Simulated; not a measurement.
**Single-point calculation of AlCu₃ (part 1 of 2)**

AlCu₃ (slab, 8 atoms in the cell), computed with DFT PBE+D3(BJ), scalar-relativistic, plane waves, PAW, PAW set soft_1, no spin polarisation.

The structure derives from a Materials Project entry. Figures and captions count atoms from 1; the log counts them from 0 in places.

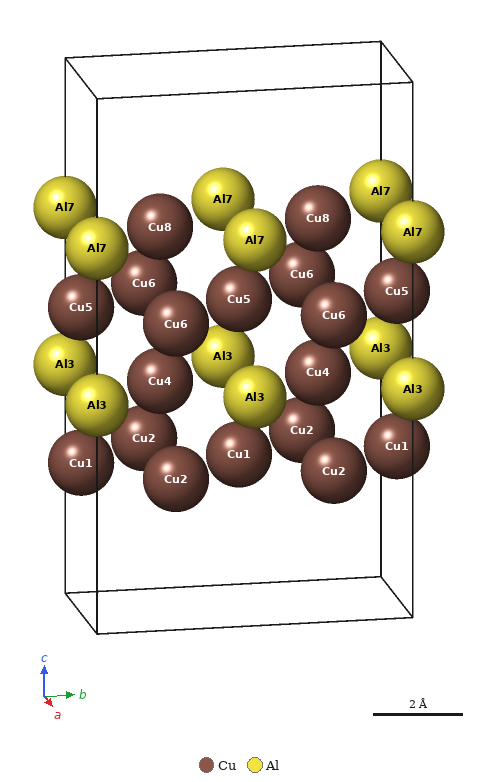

Fig. 1: The structure as given in the input (spheres-only view of the 1 × 2 repeat of the cell, with the vacuum cut short, seen slightly off an axis; atoms are numbered from 1 in the order of the input). An atom can appear more than once, as a periodic image.

Input file:
```yaml
crystal:
  lattice:
    - [3.6239330457, 0.0, 0.0]
    - [0.0, 3.6239330457, 0.0]
    - [0.0, 0.0, 22.7658963889]
  atoms:
    - { symbol: Cu, position: [0.5, 0.0, 0.1757014058] }
    - { symbol: Cu, position: [0.0, 0.5, 0.1757014058] }
    - { symbol: Al, position: [0.0, 0.0, 0.2552926722] }
    - { symbol: Cu, position: [0.5, 0.5, 0.2552926722] }
    - { symbol: Cu, position: [0.5, 0.0, 0.3346731855] }
    - { symbol: Cu, position: [0.0, 0.5, 0.3346731855] }
    - { symbol: Al, position: [0.0, 0.0, 0.4157928257] }
    - { symbol: Cu, position: [0.5, 0.5, 0.4129186431] }
basis:
  ecutwfc: 420
kpoints:
  mp_grid: { grid: [7, 7, 1] }
hamiltonian:
  xc: pbe
  pseudopotentials: { kind: paw, paw: { folder: soft_1 } }
  dispersion: d3bj
scf:
  occupations: { method: gaussian, width: 0.1 }
output:
  forces: true
  eigenvalues: true
  write_density: true
  write_potential: true
  elf: true
  volumetric_format: npy
efield:
  axis: 3
  dipole_correction: true
  ramp_width: 0.04
```

Machine: 1 thread of Arm Neoverse V2, 24 GiB of memory available, shared host.

Launch command:
```bash
dft run input.yaml --threads 1 --pin off --max-ram 3072MiB --backend cpu --events-out ev --progress --plain --runs-dir out
```

Output:
```
Engine: dft, aarch64-unknown-linux-gnu
Pseudopotentials: kind: paw
Pseudopotential: Cu, paw, valence charge 19, recommended cutoff 420 eV (normal), [file]
Pseudopotential: Al, paw, valence charge 3, recommended cutoff 420 eV (normal), [file]
Functional definition: PBE
  parameter kappa = 0.804
  parameter beta = 0.06672455060314922
  exchange = pbe_x(kappa = kappa, mu = beta*pi^2/3)
  correlation = pbe_c(beta = beta)
Crystal: 8 atoms, lattice volume = 298.982 Å³
Basis set: ecut = 420 eV, 5805 PW (Γ), exchange–correlation on 50×50×320 points (8 copies of the dense FFT grid, shifted against one another)
Bands: 72, of which v1, the nominal top of the filled ones, is band 60 counted from 1 (59 counted from 0)
Symmetry: 8 space group operations
Space group: P4mm (ITA 99), of the structure as read, at distance tolerance 6.7e-5 Å
k-points: 10 of 49
Non-local potential: Cu, projectors of the file, l = 0: 3, l = 1: 2, l = 2: 3, l = 3: 1
Non-local potential: Al, projectors of the file, l = 0: 2, l = 1: 2, l = 2: 1
PAW form: soft (Blöchl's): semilocal exchange-correlation on the pseudo side does not see the compensation charge
PAW one-centre angular grid: Cu, 590 points (default); XC on 64 Gauss nodes
PAW one-centre angular grid: Al, 110 points (default); XC on 64 Gauss nodes
Initial density: superposition of atomic densities (neutral atoms: chi_scale 0, normalization atom)
Initial wavefunctions: pseudopotential atomic-orbital guess
Functional: x = pbe(κ = 0.804, μ = 0.2195149727645171), c = pbe(β = 0.06672455060314922)
SCF iter   1: F=—  HF=-40835.615521 eV  |F-HF|=—  |Δ(HF+E_count)|=         —  Δρ=1.56e-1  dr2=4.98e1  ethr=3.10e-3  p=0.000 e·Å  D=2.76e-5 V/Å  ΔV_dip=-0.00 eV  dr2_dipole=7.03e-1  V_vac-E_F(+/−)=4.77/4.77 eV  ⟨swp⟩=11.7  Hψ=3876  notcnv=0  defer=9
efield: sawtooth ramp at fractional position 0.7757 (placed from the atoms, in the widest stretch of the axis that holds none; the zero of the levels goes with the place), width 0.0400; the density the first Hamiltonian is built on has a dipole p = 0.000 e·Å; the dipole correction subtracts the counter field D = 2.76e-5 V/Å, which shifts the + side's vacuum level by -0.00 eV against the − side's; the planar-averaged density in the ramp window peaks in size at 3.7e-5 e/Å³
preconditioner: auto → LDOS  [metal: Δε(μ)=0.107 eV  Ē_g=6.638 eV  σ=0.100 eV  W_gap=0.49  n_scr=60 (ndim 8)  ℏωp=18.2 eV  f_vac=0.610  D(μ)=5.23/eV (n_scr^D=24)  β→1.0]
SCF iter   2: F=—  HF=-40850.685156 eV  |F-HF|=—  |Δ(HF+E_count)|=    1.51e1  Δρ=2.08e-1  dr2=7.32e1  ethr=3.10e-3  p=0.008 e·Å  D=4.67e-3 V/Å  ΔV_dip=-0.11 eV  dr2_dipole=1.94e-1  V_vac-E_F(+/−)=2.61/2.72 eV  ⟨swp⟩=4.3  Hψ=2201  notcnv=0  defer=45
SCF iter   3: F=—  HF=-40830.310630 eV  |F-HF|=—  |Δ(HF+E_count)|=    2.04e1  Δρ=7.78e-2  dr2=9.78e0  ethr=3.10e-3  p=-0.003 e·Å  D=-2.00e-3 V/Å  ΔV_dip=0.05 eV  dr2_dipole=1.75e-2  V_vac-E_F(+/−)=4.03/3.99 eV  ⟨swp⟩=3.3  Hψ=1884  notcnv=0  defer=54
SCF iter   4: F=—  HF=-40828.308190 eV  |F-HF|=—  |Δ(HF+E_count)|=    2.00e0  Δρ=2.67e-2  dr2=1.37e0  ethr=3.10e-3  p=-0.013 e·Å  D=-7.57e-3 V/Å  ΔV_dip=0.17 eV  dr2_dipole=6.99e-3  V_vac-E_F(+/−)=4.40/4.23 eV  ⟨swp⟩=2.2  Hψ=1455  notcnv=0  defer=58
SCF iter   5: F=—  HF=-40828.048382 eV  |F-HF|=—  |Δ(HF+E_count)|=   2.60e-1  Δρ=5.64e-3  dr2=1.08e-1  ethr=1.14e-3  p=-0.007 e·Å  D=-4.33e-3 V/Å  ΔV_dip=0.10 eV  dr2_dipole=3.74e-4  V_vac-E_F(+/−)=4.54/4.44 eV  ⟨swp⟩=2.0  Hψ=1147  notcnv=0  defer=61
SCF iter   6: F=—  HF=-40828.049353 eV  |F-HF|=—  |Δ(HF+E_count)|=   9.71e-4  Δρ=3.95e-3  dr2=3.13e-2  ethr=9.00e-5  p=-0.008 e·Å  D=-5.00e-3 V/Å  ΔV_dip=0.11 eV  dr2_dipole=1.48e-3  V_vac-E_F(+/−)=4.70/4.59 eV  ⟨swp⟩=2.2  Hψ=1081  notcnv=0  defer=61
SCF iter   7: F=—  HF=-40828.049269 eV  |F-HF|=—  |Δ(HF+E_count)|=   8.34e-5  Δρ=1.74e-3  dr2=7.40e-3  ethr=2.61e-5  p=-0.007 e·Å  D=-4.44e-3 V/Å  ΔV_dip=0.10 eV  dr2_dipole=6.68e-4  V_vac-E_F(+/−)=4.69/4.59 eV  ⟨swp⟩=2.0  Hψ=971  notcnv=0  defer=61
SCF iter   8: F=—  HF=-40828.049062 eV  |F-HF|=—  |Δ(HF+E_count)|=   2.08e-4  Δρ=9.01e-4  dr2=2.15e-3  ethr=6.17e-6  p=-0.005 e·Å  D=-2.92e-3 V/Å  ΔV_dip=0.07 eV  dr2_dipole=1.52e-5  V_vac-E_F(+/−)=4.66/4.59 eV  ⟨swp⟩=2.0  Hψ=1008  notcnv=0  defer=61
SCF iter   9: F=—  HF=-40828.049070 eV  |F-HF|=—  |Δ(HF+E_count)|=   7.86e-6  Δρ=4.29e-4  dr2=5.24e-4  ethr=1.79e-6  p=-0.005 e·Å  D=-2.72e-3 V/Å  ΔV_dip=0.06 eV  dr2_dipole=8.23e-9  V_vac-E_F(+/−)=4.65/4.59 eV  ⟨swp⟩=2.0  Hψ=1009  notcnv=0  defer=61
SCF iter  10: F=—  HF=-40828.049026 eV  |F-HF|=—  |Δ(HF+E_count)|=   4.31e-5  Δρ=2.04e-4  dr2=1.30e-4  ethr=4.37e-7  p=-0.004 e·Å  D=-2.50e-3 V/Å  ΔV_dip=0.06 eV  dr2_dipole=8.62e-7  V_vac-E_F(+/−)=4.64/4.59 eV  ⟨swp⟩=2.0  Hψ=978  notcnv=0  defer=61
SCF iter  11: F=—  HF=-40828.049027 eV  |F-HF|=—  |Δ(HF+E_count)|=   4.68e-7  Δρ=4.93e-5  dr2=7.86e-6  ethr=1.08e-7  p=-0.004 e·Å  D=-2.44e-3 V/Å  ΔV_dip=0.06 eV  dr2_dipole=1.22e-7  V_vac-E_F(+/−)=4.64/4.58 eV  ⟨swp⟩=2.0  Hψ=938  notcnv=0  defer=61
SCF iter  12: F=—  HF=-40828.048815 eV  |F-HF|=—  |Δ(HF+E_count)|=   2.12e-4  Δρ=1.93e-5  dr2=1.23e-6  ethr=6.55e-9  p=-0.004 e·Å  D=-2.42e-3 V/Å  ΔV_dip=0.06 eV  dr2_dipole=1.07e-7  V_vac-E_F(+/−)=4.64/4.58 eV  ⟨swp⟩=2.1  Hψ=1086  notcnv=0  defer=61
SCF iter  13: F=—  HF=-40828.048818 eV  |F-HF|=—  |Δ(HF+E_count)|=   2.90e-6  Δρ=8.77e-6  dr2=1.41e-7  ethr=1.03e-9  p=-0.004 e·Å  D=-2.41e-3 V/Å  ΔV_dip=0.05 eV  dr2_dipole=6.37e-9  V_vac-E_F(+/−)=4.64/4.58 eV  ⟨swp⟩=2.0  Hψ=969  notcnv=0  defer=61
SCF iter  14: F=-40828.048818 eV  HF=-40828.048818 eV  |F-HF|=7.34e-8  |Δ(HF+E_count)|=   1.65e-7  Δρ=3.50e-6  dr2=2.83e-8  ethr=8.33e-11  p=-0.004 e·Å  D=-2.41e-3 V/Å  ΔV_dip=0.05 eV  dr2_dipole=7.33e-12  V_vac-E_F(+/−)=4.64/4.58 eV  ⟨swp⟩=22.0  Hψ=6241  notcnv=0
SCF 1 converged in 14 iterations: F = -40828.048818 eV  dr2 = 2.83e-8
  greatest PAW one-centre occupation: 1.000 electrons in one spin orbital (limit 2), on the Cu atom at site 1 (counted from 0), in its partial waves of l = 0
```

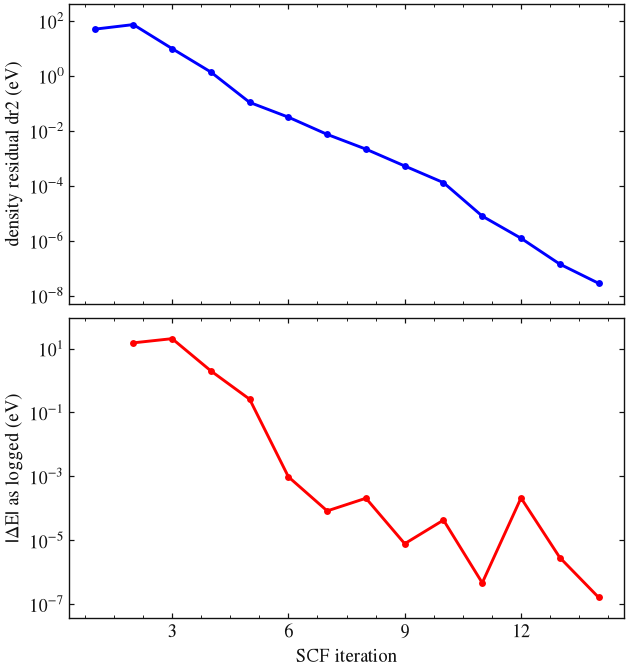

Fig. 2: Convergence of the self-consistent field: density residual dr2 and size of the energy change against the SCF iteration. The residual falls almost steadily, with no more than small rises.

```
WARN: The input density's exchange-correlation potential varies sharply where the density is thin. Do not read a vacuum level from v_tot or v_xc, or from such a field of the output density. On a cell that repeats whose density bears no net charge and no dipole along the vacuum's axis use v_es (v_loc + v_h of the components); under efield.dipole_correction with no amplitude use v_es + v_field, which holds any external_charges[].barrier, or the levels of the report's work_function block, which leave it out; under a non-zero efield.amplitude the vacuum is tilted and has no level; on a cell that repeats and bears such a dipole with no correction it is tilted too, and efield.dipole_correction with no amplitude gives each side of its ramp a level where efield: is served; in a cell that repeats whose density bears a net charge (total_charge, or a fill off its count) it is curved and has none; of a slab under crystal.periodic whose density bears no net charge use v_es, which has a level on each side, short of where the two are joined; of another it falls or rises all the way out and has none; of a slab beside external_charges read slab_vacuum_level instead, which it has where they leave it neutral. The grid or the basis barely resolves most such structure, and the values can differ between equally converged runs; as a rule a tighter scf.convergence.dr2_threshold does not remove it. Where the density itself ripples (under the LDA too) a higher basis.ecutwfc lessens it. The files hold the spikes' plane waves up to the density's cutoff. Files: v_tot and the like, and their columns of v_z.tsv (output.write_potential); v_xc and the like, and their columns of v_comp_z.tsv (output.write_potential_components); where files of the output density stand in their place, no point of their own thin density is over the threshold below, and this is of outcome.potential() and, of a run that writes arrays (npy), the arrays of these names. Measured: with its Gaussian average of σ = 0.25 Å subtracted twice, the exchange-correlation potential is over 0.1 eV at 357 of the grid points where the equally averaged density (valence and model cores) is under 1e-3 e/Å³, and 0.157 eV at the most among them, at an averaged density of 1.8e-8 e/Å³. See output.write_potential in the manual, Limitations
SCF converged after 14 iterations
Free energy (F): -40828.048818 eV
Harris-Foulkes:  -40828.048818 eV  (|F-HF|=7.34e-8)
Internal energy: -40828.035217 eV  (E = F + TS)
E sigma→0 (E₀):  -40828.042017 eV
Entropy (-TS):   -0.013602 eV (-1.700 meV/atom)
Fermi energy:    1.762827 eV
Dipole field:    D = -0.002405 V/Å  (p = -0.003973 e·Å, saw-weighted, corrected)
Work function:   Φ+ = 4.6366 eV   Φ− = 4.5818 eV
Levels:          The Fermi level and band energies are counted from a zero that moves with the ramp; work functions are not
--- Per-component energies (eV) ---
  E_band       = -3901.129730
  E_kinetic    = 1617.570121
  E_local      = -210757.991125  (includes V_loc(G=0)·N_el)
  E_nonlocal   = 5358.499414
  E_hartree    = 102465.303395
  E_xc         = -488.220774
  E_vxc        = -591.192926  (∫ρ·V_xc dr)
  E_paw        = -11830.173761  (= ΣΔE_a)
  E_vpaw       = -4458.514086  (= ΣTr[D̂ρ^β])
  E_aug_tail   = 0.005873  (compensation charges beyond the density's cutoff)
  E_efield     = 0.000005  (sawtooth field / dipole correction)
  E_vefield    = -0.075876  (∫n·V_field dr)
  E_ewald      = 72810.015424
  E_disp       = -3.043788  (pairwise vdW)
  E_smearing   = -0.013602  (= −TS)
  E_closure    = -0.000000  (closes the sum)
  Σ components = -40828.048818   (vs F -40828.048818, Δ=0.00e0)
```
